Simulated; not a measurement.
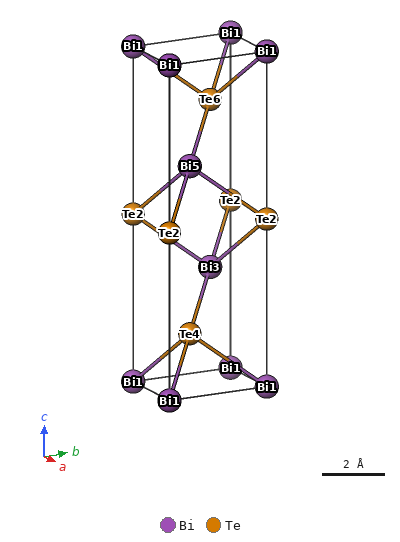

Fig. 1: The structure (ball-and-stick view of the cell of the calculation, seen slightly off an axis; atoms are numbered from 1 in the order of the input). Near neighbours in the crystal (not all of them lie inside the picture): Bi has 6 Te at 3.20 Å; Te has 6 Bi at 3.20 Å.

# BiTe: one change and its effect

System: BiTe (Fm-3m, 6 atoms in the cell).
Method of run A: DFT PBEsol, scalar-relativistic, plane waves, PAW, no spin polarisation.

The structure derives from an entry of the Crystallography Open Database. Text and figures count atoms from 1; the logs count them from 0 in places.

The input, run A:
```yaml
crystal:
  lattice:
    - [4.5214583074, 0.0, 0.0]
    - [-2.2607291537, 3.9156977564, 0.0]
    - [0.0, 0.0, 11.0752657464]
  atoms:
    - { symbol: Bi, position: [0.0, 0.0, 0.0] }
    - { symbol: Te, position: [1.0, 1.0, 0.5] }
    - { symbol: Bi, position: [0.3333333333, 0.6666666667, 0.3333333333] }
    - { symbol: Te, position: [0.6666666667, 0.3333333333, 0.1666666667] }
    - { symbol: Bi, position: [0.6666666667, 0.3333333333, 0.6666666667] }
    - { symbol: Te, position: [0.3333333333, 0.6666666667, 0.8333333333] }
basis:
  ecutwfc: 420
kpoints:
  mp_grid: { grid: [21, 21, 8] }
hamiltonian:
  xc: pbesol
scf:
  occupations: { method: gaussian, width: 0.1 }
output:
  forces: true
  stress: true
  eigenvalues: true
```

Launched with:
```bash
dft run input.yaml --threads 2 --pin off --max-ram 5120MiB --backend cpu --events-out ev --progress --plain --runs-dir out
```

Hardware: 2 threads of AMD EPYC (Zen 3), 189 GiB of memory available, shared host.

Output, shortened to warnings, some set-up lines, iterations and results (run A):
```
Basis set: ecut = 420 eV, 3787 PW (Γ), exchange–correlation on 64×64×150 points (8 copies of the dense FFT grid, shifted against one another)
Symmetry: 36 space group operations
k-points: 351 of 3528
Initial density: superposition of atomic densities (neutral atoms: chi_scale 0, normalization atom), corrected by the library's trained network
[...]
SCF iter   1: F=—  HF=-57431.030333 eV  |F-HF|=—  |Δ(HF+E_count)|=         —  Δρ=2.07e-3  dr2=1.38e-2  ethr=1.77e-3  ⟨swp⟩=8.6  Hψ=82429  notcnv=0  defer=13
SCF iter   2: F=—  HF=-57431.022744 eV  |F-HF|=—  |Δ(HF+E_count)|=   7.59e-3  Δρ=1.26e-3  dr2=4.17e-3  ethr=1.49e-5  ⟨swp⟩=2.0  Hψ=33854  notcnv=0  defer=13
SCF iter   3: F=—  HF=-57431.022007 eV  |F-HF|=—  |Δ(HF+E_count)|=   7.37e-4  Δρ=3.31e-4  dr2=2.14e-4  ethr=4.49e-6  ⟨swp⟩=2.1  Hψ=29903  notcnv=0  defer=13
SCF iter   4: F=—  HF=-57431.021963 eV  |F-HF|=—  |Δ(HF+E_count)|=   4.41e-5  Δρ=1.42e-4  dr2=4.41e-5  ethr=2.30e-7  ⟨swp⟩=2.0  Hψ=29956  notcnv=0  defer=13
SCF iter   5: F=—  HF=-57431.021986 eV  |F-HF|=—  |Δ(HF+E_count)|=   2.37e-5  Δρ=2.78e-5  dr2=2.00e-6  ethr=4.74e-8  ⟨swp⟩=3.0  Hψ=36681  notcnv=0  defer=13
SCF iter   6: F=—  HF=-57431.021988 eV  |F-HF|=—  |Δ(HF+E_count)|=   1.33e-6  Δρ=1.12e-5  dr2=3.30e-7  ethr=2.15e-9  ⟨swp⟩=2.0  Hψ=35199  notcnv=0  defer=13
SCF iter   7: F=-57431.021988 eV  HF=-57431.021988 eV  |F-HF|=5.98e-8  |Δ(HF+E_count)|=   5.65e-8  Δρ=6.17e-6  dr2=7.58e-8  ethr=1.08e-10  ⟨swp⟩=10.2  Hψ=99407  notcnv=0
SCF 1 converged in 7 iterations: F = -57431.021988 eV  dr2 = 7.58e-8
SCF converged after 7 iterations
Free energy (F): -57431.021988 eV
Harris-Foulkes:  -57431.021988 eV  (|F-HF|=5.98e-8)
Internal energy: -57431.000895 eV  (E = F + TS)
E sigma→0 (E₀):  -57431.011441 eV
Entropy (-TS):   -0.021093 eV (-3.515 meV/atom)
Fermi energy:    10.196804 eV
--- Per-component energies (eV) ---
  E_band       = -1057.614789
  E_kinetic    = 1449.722515
  E_local      = -8127.444446  (includes V_loc(G=0)·N_el)
  E_nonlocal   = 762.985260
  E_hartree    = 3802.150417
  E_xc         = -822.135176
  E_vxc        = -746.281245  (∫ρ·V_xc dr)
  E_paw        = -45281.382991  (= ΣΔE_a)
  E_vpaw       = -2000.925764  (= ΣTr[D̂ρ^β])
  E_aug_tail   = -0.001912  (compensation charges beyond the density's cutoff)
  E_ewald      = -9216.288264
  E_core_change = 1.393702  (= ΣΔE_core)
  E_smearing   = -0.021093  (= −TS)
  E_closure    = -0.000000  (closes the sum)
  Σ components = -57431.021988   (vs F -57431.021988, Δ=0.00e0)
--- Forces (eV/Å), atoms counted from 1 ---
  atom   1  Bi     0.00000000     0.00000000     0.00000000
  atom   2  Te     0.00000000     0.00000000     0.00000000
  atom   3  Bi     0.00000000     0.00000000     0.00000000
  atom   4  Te     0.00000000     0.00000000     0.00000000
  atom   5  Bi    -0.00000000     0.00000000    -0.00000000
  atom   6  Te     0.00000000     0.00000000     0.00000000
  max |Σ_I F_I| component: 1.68e-27 eV/Å
--- Stress (GPa, compression-positive) ---
        0.038131      -0.000000       0.000000
       -0.000000       0.038131       0.000000
        0.000000       0.000000       0.023234
  P = ⅓ Tr σ = 0.0332 GPa (0.332 kbar)
```

The input of run B differs as follows (lines with − go, lines with + come):
```diff
-  mp_grid: { grid: [21, 21, 8] }
+  mp_grid: { grid: [12, 12, 4] }
```

Predict how the results change.

The free energy of run B is 0.8 meV per atom lower, which measures how much it depends on this numerical setting. The number of SCF iterations is the same. The irreducible k-points go from 351 to 69. On the same kind of shared host run B took about 0.21 times as long.

Output, shortened to warnings, some set-up lines, iterations and results (run B):
```
Basis set: ecut = 420 eV, 3787 PW (Γ), exchange–correlation on 64×64×150 points (8 copies of the dense FFT grid, shifted against one another)
Symmetry: 36 space group operations
k-points: 69 of 576
Initial density: superposition of atomic densities (neutral atoms: chi_scale 0, normalization atom), corrected by the library's trained network
[...]
SCF iter   1: F=—  HF=-57431.034497 eV  |F-HF|=—  |Δ(HF+E_count)|=         —  Δρ=2.06e-3  dr2=1.32e-2  ethr=1.77e-3  ⟨swp⟩=8.5  Hψ=16112  notcnv=0  defer=5
SCF iter   2: F=—  HF=-57431.027240 eV  |F-HF|=—  |Δ(HF+E_count)|=   7.26e-3  Δρ=1.25e-3  dr2=4.01e-3  ethr=1.42e-5  ⟨swp⟩=2.0  Hψ=6672  notcnv=0  defer=5
SCF iter   3: F=—  HF=-57431.026561 eV  |F-HF|=—  |Δ(HF+E_count)|=   6.80e-4  Δρ=3.27e-4  dr2=2.09e-4  ethr=4.31e-6  ⟨swp⟩=2.1  Hψ=5966  notcnv=0  defer=5
SCF iter   4: F=—  HF=-57431.026520 eV  |F-HF|=—  |Δ(HF+E_count)|=   4.06e-5  Δρ=1.41e-4  dr2=4.41e-5  ethr=2.24e-7  ⟨swp⟩=2.0  Hψ=5920  notcnv=0  defer=5
SCF iter   5: F=—  HF=-57431.026543 eV  |F-HF|=—  |Δ(HF+E_count)|=   2.34e-5  Δρ=2.80e-5  dr2=2.13e-6  ethr=4.75e-8  ⟨swp⟩=3.0  Hψ=7199  notcnv=0  defer=5
SCF iter   6: F=—  HF=-57431.026545 eV  |F-HF|=—  |Δ(HF+E_count)|=   1.32e-6  Δρ=1.12e-5  dr2=3.40e-7  ethr=2.29e-9  ⟨swp⟩=2.0  Hψ=6919  notcnv=0  defer=5
SCF iter   7: F=-57431.026545 eV  HF=-57431.026545 eV  |F-HF|=6.39e-8  |Δ(HF+E_count)|=   5.27e-8  Δρ=6.32e-6  dr2=7.73e-8  ethr=1.08e-10  ⟨swp⟩=10.2  Hψ=19373  notcnv=0
SCF 1 converged in 7 iterations: F = -57431.026545 eV  dr2 = 7.73e-8
SCF converged after 7 iterations
Free energy (F): -57431.026545 eV
Harris-Foulkes:  -57431.026545 eV  (|F-HF|=6.39e-8)
Internal energy: -57431.009420 eV  (E = F + TS)
E sigma→0 (E₀):  -57431.017982 eV
Entropy (-TS):   -0.017124 eV (-2.854 meV/atom)
Fermi energy:    10.183506 eV
--- Per-component energies (eV) ---
  E_band       = -1057.597128
  E_kinetic    = 1449.713413
  E_local      = -8127.471808  (includes V_loc(G=0)·N_el)
  E_nonlocal   = 762.988218
  E_hartree    = 3802.167242
  E_xc         = -822.128578
  E_vxc        = -746.272546  (∫ρ·V_xc dr)
  E_paw        = -45281.381434  (= ΣΔE_a)
  E_vpaw       = -2000.917394  (= ΣTr[D̂ρ^β])
  E_aug_tail   = -0.001912  (compensation charges beyond the density's cutoff)
  E_ewald      = -9216.288264
  E_core_change = 1.393702  (= ΣΔE_core)
  E_smearing   = -0.017124  (= −TS)
  E_closure    = -0.000000  (closes the sum)
  Σ components = -57431.026545   (vs F -57431.026545, Δ=0.00e0)
--- Forces (eV/Å), atoms counted from 1 ---
  atom   1  Bi     0.00000000     0.00000000     0.00000000
  atom   2  Te     0.00000000     0.00000000     0.00000000
  atom   3  Bi     0.00000000     0.00000000     0.00000000
  atom   4  Te    -0.00000000    -0.00000000     0.00000000
  atom   5  Bi    -0.00000000     0.00000000    -0.00000000
  atom   6  Te     0.00000000     0.00000000     0.00000000
  max |Σ_I F_I| component: 3.51e-27 eV/Å
--- Stress (GPa, compression-positive) ---
        0.027429       0.000000       0.000000
       -0.000000       0.027429       0.000000
        0.000000       0.000000       0.058965
  P = ⅓ Tr σ = 0.0379 GPa (0.379 kbar)
```

The two runs side by side:

| quantity | run A | run B |
| --- | --- | --- |
| outcome | converged | converged |
| free energy per atom (eV) | −9571.8370 | −9571.8378 |
| energy per atom, smearing taken to zero (eV) | −9571.8352 | −9571.8363 |
| gap on the mesh (eV) | 0.00 | 0.00 |
| pressure (GPa) | 0.03 | 0.04 |
| largest force (eV/Å) | 0.000 | 0.000 |
| SCF iterations | 7 | 7 |
| irreducible k-points | 351 | 69 |
| plane waves at Γ | 3787 | 3787 |
| wall time (shared host) | 2.4 min | 29 s |

For both runs: Spin–orbit coupling is left out, which matters for Bi.
